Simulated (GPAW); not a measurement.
## AgI: second-harmonic generation and kin

Wanted: χ(2) of AgI below and across the gap. The cell comes from an older database entry, whose edges can differ from later determinations, mostly by under a per cent.

Program: GPAW 26.7.0. Level of theory: DFT, PBE, plane-wave PAW (GPAW data sets), scalar-relativistic, independent-particle second-harmonic generation. Results are calculated unless marked as measured.

The database entry behind the starting cell differs from later determinations by our own check (about 0.3 % short), so it need not match the best structure at ambient conditions.

**1. Starting point**

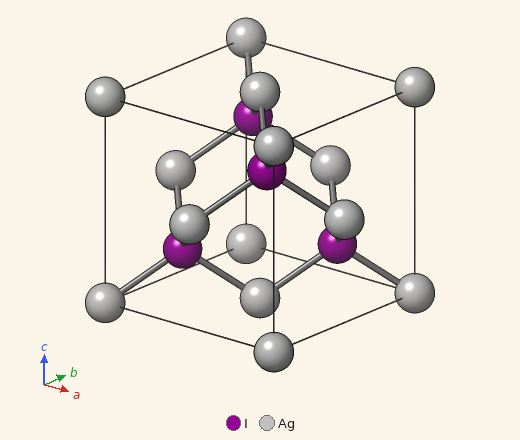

The cell as given, from a free direction (iodine purple, silver light grey). This picture shows the conventional cell, with its axes. Bonds to atoms that aren't drawn are left out. Some periodic images of atoms are drawn too.

Coordinates:

```cif
data_structure
_symmetry_space_group_name_H-M 'F-43m'
_symmetry_Int_Tables_number 216
_cell_length_a 6.4730
_cell_length_b 6.4730
_cell_length_c 6.4730
_cell_angle_alpha 90.000
_cell_angle_beta 90.000
_cell_angle_gamma 90.000
_cell_volume 271.22
loop_
_atom_site_label
_atom_site_type_symbol
_atom_site_symmetry_multiplicity
_atom_site_Wyckoff_symbol
_atom_site_fract_x
_atom_site_fract_y
_atom_site_fract_z
_atom_site_occupancy
I1 I 4 c 0.25000 0.25000 0.25000 1
Ag1 Ag 4 a 0.00000 0.00000 0.00000 1
```

**2. Ground state**

First the ground state: is it a metal or has it a gap?

This step: DFT, PBE, plane-wave PAW (GPAW data sets), scalar-relativistic, ground state (GPAW 26.7.0).

Contents of gs.py:

```python
from ase import Atoms
from ase.dft.bandgap import bandgap
from gpaw import GPAW, PW, FermiDirac

atoms = Atoms(['I', 'Ag'],
              cell=[[0.000000000000, 3.236500000000, 3.236500000000],
                    [3.236500000000, 0.000000000000, 3.236500000000],
                    [3.236500000000, 3.236500000000, 0.000000000000]],
              scaled_positions=[[0.750000000000, 0.750000000000, 0.750000000000],
                                [0.000000000000, 0.000000000000, 0.000000000000]],
              pbc=[True, True, True])
atoms.calc = GPAW(mode=PW(500), xc='PBE', kpts={'size': (6, 6, 6), 'gamma': True},
                  occupations=FermiDirac(0.05), maxiter=150, txt='gs.txt')
print('energy (eV)', atoms.get_potential_energy())
print('Fermi level (eV)', atoms.calc.get_fermi_level())
print('valence electrons', atoms.calc.get_number_of_electrons())
print('gap (eV)', bandgap(atoms.calc, output=None)[0])
print('direct gap (eV)', bandgap(atoms.calc, direct=True, output=None)[0])
atoms.calc.write('gs.gpw')
```

Command:

```bash
> OMP_NUM_THREADS=1 python gs.py
```

Numbers of over 12 decimals in the logs are rounded to 6 here.

The program printed:

```text
__  _  _
 | _ |_)|_||  |
 |__||  | ||/\| - 26.7.0

Versions:
  Python: 3.12.14
  ASE:    3.29.0
  Numpy:  2.5.5
  Scipy:  1.18.1
  Libxc:  7.0.0

Input parameters:
  mode=PW(ecut=500.0),
  kpts=MonkhorstPack(size=(6, 6, 6), gamma=True),
  maxiter=150,
  occupations=Occupations(name='fermi-dirac', width=0.05, fixmagmom=False),
  xc=XC(name='PBE')

Diagonalizing LCAO Hamiltonian
Converting LCAO to pw mode

[...]
|          4 |        -1.122 |     2.000 |
|          5 |        -1.122 |     2.000 |
[...]
|         14 |         8.895 |     0.000 |
|         15 |         8.895 |     0.000 |

Gap: 1.337 eV
Transition (v -> c):
  (s=0, k=0, n=11, [0.00, 0.00, 0.00]) -> (s=0, k=0, n=12, [0.00, 0.00, 0.00])
No difference between direct/indirect transitions

--- standard output ---
energy (eV) -4.847518
Fermi level (eV) 3.855531
valence electrons 24.0
gap (eV) 1.337191
direct gap (eV) 1.337191
[key lines of the parts left out:]
Converged in 8 steps
Free energy:      -4.847518
dipole moment: (-15.058898, -15.058898, -15.058898)  # |e|*Ang
```

The job ended after 6.3 s (1 thread of Intel Xeon Platinum 8488C (Sapphire Rapids), shared host; peak memory 0.15 GiB).

This step gave:

- energy: -4.848 eV
- Fermi energy: 3.856 eV
- gap on the k-mesh: 1.337 eV
- direct gap on the mesh: 1.337 eV
- electrons: 24

There is a gap, 1.34 eV on this mesh (points off the mesh can give less).

**3. Momentum matrix elements**

First the matrix elements, on the mesh without point-group folding.

This step: DFT, PBE, plane-wave PAW (GPAW data sets), scalar-relativistic, bands at fixed density, momentum matrix elements (GPAW 26.7.0).

Contents of nlo.py:

```python
from ase.dft.bandgap import bandgap
from gpaw import GPAW, FermiDirac
from gpaw.nlopt.matrixel import make_nlodata

calc = GPAW('gs.gpw').fixed_density(kpts={'size': (8, 8, 8), 'gamma': False}, nbands=28, convergence={'bands': 22},
                                    occupations=FermiDirac(0.001), symmetry={'point_group': False, 'time_reversal': True}, txt='nlo.txt')
print('gap (eV)', bandgap(calc, output=None)[0])
print('direct gap (eV)', bandgap(calc, direct=True, output=None)[0])
print('top band over the Fermi level (eV)', min(calc.get_eigenvalues(kpt=k)[21] for k in range(len(calc.get_ibz_k_points()))) - calc.get_fermi_level())
calc.write('nlo.gpw', mode='all')
make_nlodata('nlo.gpw', ni=0, nf=22).write('mml.npz')
```

Command:

```bash
> OMP_NUM_THREADS=1 python nlo.py
```

The program printed:

```text
Diagonalizing LCAO Hamiltonian
Converting LCAO to pw mode
convergence criteria:
- Maximum integral of absolute [eigenst]ate change: 4e-08 eV^2 / valence electron
maximum number of iterations: 150

SCF iterations
|iter     |      energy | eigst |  dens |
|iter:   1||             | +2.25 |       |
|iter:   2||             | +0.37 |       |
|iter:   3||             | -1.81 |       |
|iter:   4||             | -3.59 |       |
|iter:   5||             | -5.45 |       |
|iter:   6||             | -6.94 |       |
|iter:   7||             | -7.72c|       |
SCF steps: 7
  __  _  _
[...]
Versions:
  Python: 3.12.14
  ASE:    3.29.0
  Numpy:  2.5.5
  Scipy:  1.18.1
  Libxc:  7.0.0

Input parameters:
  mode=PW(ecut=500.0),
  convergence={'bands': 22},
  gpts=array([24, 24, 24]),
  kpts=MonkhorstPack(size=(8, 8, 8), gamma=False),
  maxiter=150,
  nbands=28,
  occupations=Occupations(name='fermi-dirac', width=0.001, fixmagmom=False),
  parallel={},
  symmetry=Symmetry(point_group=False),
  xc=XC(name='PBE')

--- standard output ---
gap (eV) 1.578210
direct gap (eV) 1.578210
top band over the Fermi level (eV) 10.903343
At least 0.01 GB of memory is required on master.
Calculating momentum matrix elements for spin channel 0.
9.052185s |----------------------------------------| Time: 4.662s
```

Wall time 97 s (1 thread); peak memory 0.48 GiB.

Read-outs, printed or worked out from the files:

| Property | Result |
| --- | --- |
| direct gap on the mesh | 1.578 eV |

**4. Second-harmonic generation**

χ(2) couples two photons to one and vanishes in a crystal with a centre of inversion.

This step: DFT, PBE, plane-wave PAW (GPAW data sets), scalar-relativistic, independent-particle second-harmonic generation (GPAW 26.7.0).

Contents of shg.py:

```python
import numpy as np
from gpaw.mpi import world
from gpaw.nlopt.basic import NLOData
from gpaw.nlopt.shg import get_shg

nlodata = NLOData.load('mml.npz', comm=world)
w = np.linspace(0.05, 6, 121)
for pol in ['xyz']:
    x = get_shg(nlodata, freqs=w, eta=0.1, pol=pol, eshift=0.5, gauge='lg', out_name=f'shg_{pol}.npy')
    np.savetxt(f'shg_{pol}.txt', np.c_[w, x[1].real * 1e12, x[1].imag * 1e12], fmt='%.5g', header='eV, Re and Im chi(2) in pm/V')
```

Command:

```bash
> OMP_NUM_THREADS=1 python shg.py
```

The program printed:

```text

--- standard output ---
Calculating SHG spectrum (in 1 cores).
Calculation in the lg gauge for element xyz.
At least 34.03 MB of memory is required.
24.74853515625s |----------------------------------------| Time: 12.255s
```

Elapsed: 13 s, on 1 thread; peak memory 0.1 GiB.

This step gave:

* largest chi(2) component at low energy: 15.42 pm/V
* largest chi(2) at a resonance: 165.6 pm/V

|χ(2)(−2ω;ω,ω)|, xyz against pump photon energy:

```
pump photon energy (eV)  |χ(2)(−2ω;ω,ω)|, xyz (pm/V)
                   0.25                         15.9
                   0.50                         17.4
                   0.75                         21.0
                   1.00                         28.3
                   1.25                         30.1
                   1.50                         28.7
                   1.75                         48.5
                   2.00                         51.2
                   2.25                         61.5
                   2.50                         59.4
                   2.75                         48.7
                   3.00                         63.3
                   3.25                         96.9
                   3.50                          122
                   3.75                         57.5
                   4.00                         37.8
                   4.25                         29.7
                   4.50                         33.8
                   4.75                         38.7
                   5.00                         70.5
                   5.25                         29.8
                   5.50                         36.1
                   5.75                         54.3
                   6.00                         33.8
```

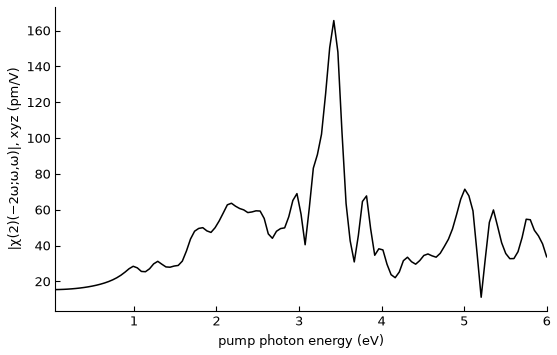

|χ(2)(−2ω;ω,ω)|, xyz against pump photon energy.

**5. Results**

* largest chi(2) component at low energy (second-harmonic generation, xyz, scissors 0.5 eV): 15.4 pm/V

The largest component at low energy is 15.4 pm/V with a scissors shift of 0.5 eV; the highest resonance of the components run reaches 166 pm/V on the program's fine grid, a height that hangs on mesh and broadening. Heights and fine structure depend on the k-mesh and the broadening typed. These are independent-particle sums without local fields or excitons; the scissors shift is typed, and χ(2) falls as the gap grows. Spin-orbit coupling is left out although heavy atoms are present. Second-order sums converge slowly in k, and this mesh is coarse, so single components can be off by a large factor. Besides steps told in other documents, this task had 2 runs with a known fault of program or setting; those not told in a step above aren't shown.

[Machine, clock and banner lines and Python warnings are left out of the logs.]

[Logs are printed without paths, hosts, clocks, repeated set-up lines and the standing remarks that a program may print on its own settings, such as how far it seeks lower states.]

[Hosts, paths, dates, database ids (printed as entryN), source tags and the programs' standing remarks are cut or masked in the printed files.]
